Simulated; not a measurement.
## AlN: 5 runs along one coordinate

System: AlN (4 atoms in the cell).
Method: DFT PBE, scalar-relativistic, plane waves, PAW, no spin polarisation.

The 5 runs differ only in the geometry, by a shift of atoms along one path in a fixed cell. The shift s is measured from run 3: N3 moves along the Cartesian direction (0.00, −1.00, 0.00), and Al1, Al2 and N4 with it in fixed proportion. The structure derives from a Materials Project entry.

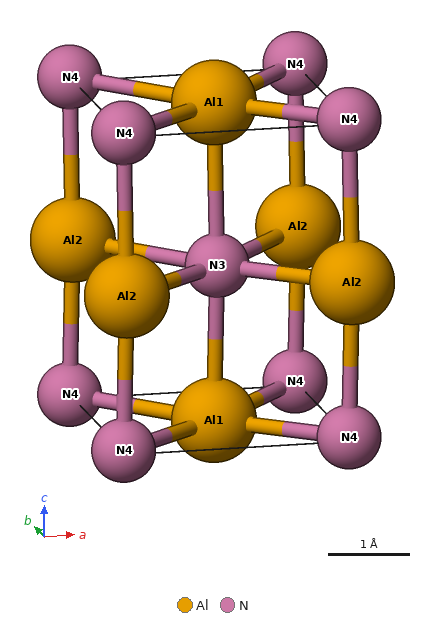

Figure 1. The structure of run 3 (ball-and-stick view of the cell of the calculation, seen slightly off an axis; atoms are numbered from 1 in the order of the input).

## Input of run 3
```yaml
crystal:
  lattice:
    - [0.0, -2.0353166207, -2.0353166207]
    - [0.0, 2.0353166207, -2.0353166207]
    - [4.0706332413, 0.0, 0.0]
  atoms:
    - { symbol: Al, position: [0.5026372327, 0.4973627673, 2.07827e-05] }
    - { symbol: Al, position: [-0.0026372327, 0.0026372327, 0.4999792173] }
    - { symbol: "N", position: [0.5140027354, 0.4859972646, 0.4886504145] }
    - { symbol: "N", position: [-0.0140027354, 1.0140027354, 0.0113495855] }
basis:
  ecutwfc: 520.0
kpoints:
  mp_grid: { grid: [8, 8, 6] }
hamiltonian:
  xc: pbe
  pseudopotentials: { kind: paw }
scf:
  occupations: { method: gaussian, width: 0.05 }
output:
  forces: true
  stress: true
  eigenvalues: true
```

Command:
```bash
dft run input.yaml --threads 1 --pin off --max-ram 2048MiB --backend cpu --events-out ev --progress --plain --runs-dir out
```

Lattice vectors (Å) and fractional positions of run 3:
```
   0.000000   -2.035317   -2.035317
   0.000000    2.035317   -2.035317
   4.070633    0.000000    0.000000
Al  0.502637  0.497363  0.000021
Al -0.002637  0.002637  0.499979
N   0.514003  0.485997  0.488650
N  -0.014003  1.014003  0.011350
```

Run 4 differs from it as follows:
```diff
-    - { symbol: Al, position: [0.5026372327, 0.4973627673, 2.07827e-05] }
-    - { symbol: Al, position: [-0.0026372327, 0.0026372327, 0.4999792173] }
-    - { symbol: "N", position: [0.5140027354, 0.4859972646, 0.4886504145] }
-    - { symbol: "N", position: [-0.0140027354, 1.0140027354, 0.0113495855] }
+    - { symbol: Al, position: [0.5035163102, 0.4964836898, 2.07827e-05] }
+    - { symbol: Al, position: [-0.0035163102, 0.0035163102, 0.4999792173] }
+    - { symbol: "N", position: [0.5186703138, 0.4813296862, 0.4886504145] }
+    - { symbol: "N", position: [-0.0186703138, 1.0186703138, 0.0113495855] }
```

## Results, with one run withheld

| run | shift s of N3 (Å) | free energy per atom, from the lowest run given (meV) | pressure (GPa) | gap on the mesh (eV) | force along the path (eV/Å) |
| --- | --- | --- | --- | --- | --- |
| 1 | −0.0570 | 0.00 | 0.52 | 4.41 | 0.000 |
| 2 | −0.0380 | 1.49 | 0.61 | 4.41 | −0.630 |
| 3 | 0.0000 | 13.58 | 1.36 | 4.35 | −1.928 |
| 4 | 0.0190 | ? | ? | ? | ? |
| 5 | 0.0380 | 38.49 | 2.87 | 4.23 | −3.342 |

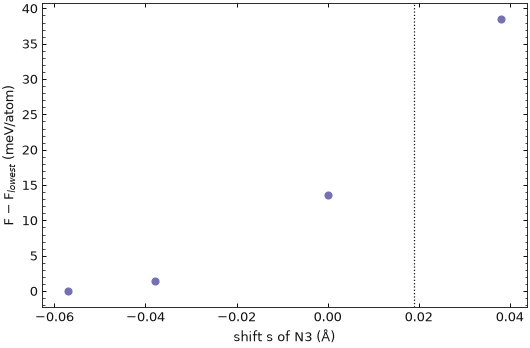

Figure 2. Free energy per atom of the runs given; the dotted line marks run 4.

Fit the runs given and predict run 4.

A quadratic polynomial in the coordinate, fitted to the 4 runs given, misses them by at most 0.08 meV per atom. With x = s + 0.0143, it reads F = 7.5515 + 362.6 x + 4372.3 x² (meV per atom). At run 4 it gives 24.47 meV per atom, and the run itself gives 24.36. The slope of the fit gives a force −dF/ds of −2.615 eV/Å along the path (summed over the atoms that move), and the printed forces give −2.616 eV/Å. The fit has its minimum at s = −0.0558 Å. The gap on the mesh goes, without turning, from 4.41 eV in run 1 to 4.23 eV in run 5; run 4 has 4.30 eV. These are gaps of this functional on this mesh, which can miss the band edges; they aren't the measured gap.

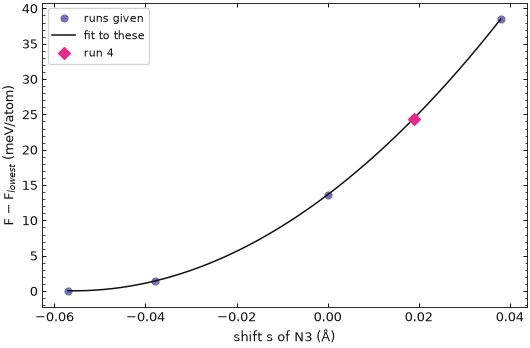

Figure 3. The fit and the withheld run.

## Output, shortened to warnings, some set-up lines, iterations and results (run 4)
```
Basis set: ecut = 520 eV, 919 PW (Γ), exchange–correlation on 48×48×64 points (8 copies of the dense FFT grid, shifted against one another)
Symmetry: 4 space group operations
k-points: 114 of 384
Initial density: superposition of atomic densities (neutral atoms: chi_scale 0, normalization atom), corrected by the library's trained network
[...]
SCF iter   1: F=—  HF=-1847.690282 eV  |F-HF|=—  |Δ(HF+E_count)|=         —  Δρ=1.69e-3  dr2=2.75e-4  ethr=1.77e-3  ⟨swp⟩=5.9  Hψ=8956  notcnv=0
SCF iter   2: F=—  HF=-1847.690555 eV  |F-HF|=—  |Δ(HF+E_count)|=   2.73e-4  Δρ=7.75e-4  dr2=4.89e-5  ethr=1.72e-6  ⟨swp⟩=2.3  Hψ=3166  notcnv=0
SCF iter   3: F=—  HF=-1847.690628 eV  |F-HF|=—  |Δ(HF+E_count)|=   7.35e-5  Δρ=1.79e-4  dr2=1.17e-5  ethr=3.05e-7  ⟨swp⟩=2.1  Hψ=2065  notcnv=0
SCF iter   4: F=—  HF=-1847.690628 eV  |F-HF|=—  |Δ(HF+E_count)|=   3.60e-7  Δρ=3.86e-5  dr2=1.96e-7  ethr=7.28e-8  ⟨swp⟩=2.1  Hψ=2022  notcnv=0
SCF iter   5: F=-1847.690628 eV  HF=-1847.690628 eV  |F-HF|=3.11e-9  |Δ(HF+E_count)|=   1.27e-7  Δρ=9.95e-6  dr2=1.76e-8  ethr=1.23e-9  ⟨swp⟩=2.0  Hψ=2096  notcnv=0
SCF iter   6: F=-1847.690628 eV  HF=-1847.690628 eV  |F-HF|=1.68e-10  |Δ(HF+E_count)|=   7.24e-9  Δρ=2.03e-6  dr2=5.24e-10  ethr=1.10e-10  ⟨swp⟩=2.1  Hψ=5250  notcnv=0
SCF 1 converged in 6 iterations: F = -1847.690628 eV  dr2 = 5.24e-10
SCF converged after 6 iterations
Free energy (F): -1847.690628 eV
Harris-Foulkes:  -1847.690628 eV  (|F-HF|=1.68e-10)
Internal energy: -1847.690628 eV  (E = F + TS)
E sigma→0 (E₀):  -1847.690628 eV
Fermi energy:    13.140368 eV
--- Per-component energies (eV) ---
  E_band       = 74.324904
  E_kinetic    = 324.181360
  E_local      = -345.047737  (includes V_loc(G=0)·N_el)
  E_nonlocal   = 108.616205
  E_hartree    = 125.775402
  E_xc         = -205.863428
  E_vxc        = -219.144362  (∫ρ·V_xc dr)
  E_paw        = -1189.561744  (= ΣΔE_a)
  E_vpaw       = -45.831143  (= ΣTr[D̂ρ^β])
  E_aug_tail   = 0.000019  (compensation charges beyond the density's cutoff)
  E_ewald      = -665.790705
  E_smearing   = -0.000000  (= −TS)
  E_closure    = 0.000000  (closes the sum)
  Σ components = -1847.690628   (vs F -1847.690628, Δ=0.00e0)
--- Forces (eV/Å), atoms counted from 1 ---
  atom   1  Al    -0.01455829     0.46578638     0.00000000
  atom   2  Al     0.01455829    -0.46578638     0.00000000
  atom   3  N      1.16907964     1.22012534     0.00000000
  atom   4  N     -1.16907964    -1.22012534     0.00000000
  max |Σ_I F_I| component: 0.00e0 eV/Å
--- Stress (GPa, compression-positive) ---
        1.629209       0.600641       0.000000
        0.600639       4.617524       0.000000
        0.000000       0.000000      -0.199168
  P = ⅓ Tr σ = 2.0159 GPa (20.159 kbar)
```

Cost: 5 timed runs behind this (PBE single point; inputs of 4 atoms) needed 3.5 to 6.2 s of wall time each (median 6.1 s), on one thread of Arm Neoverse N1. The hosts were shared, and the program was a development build.
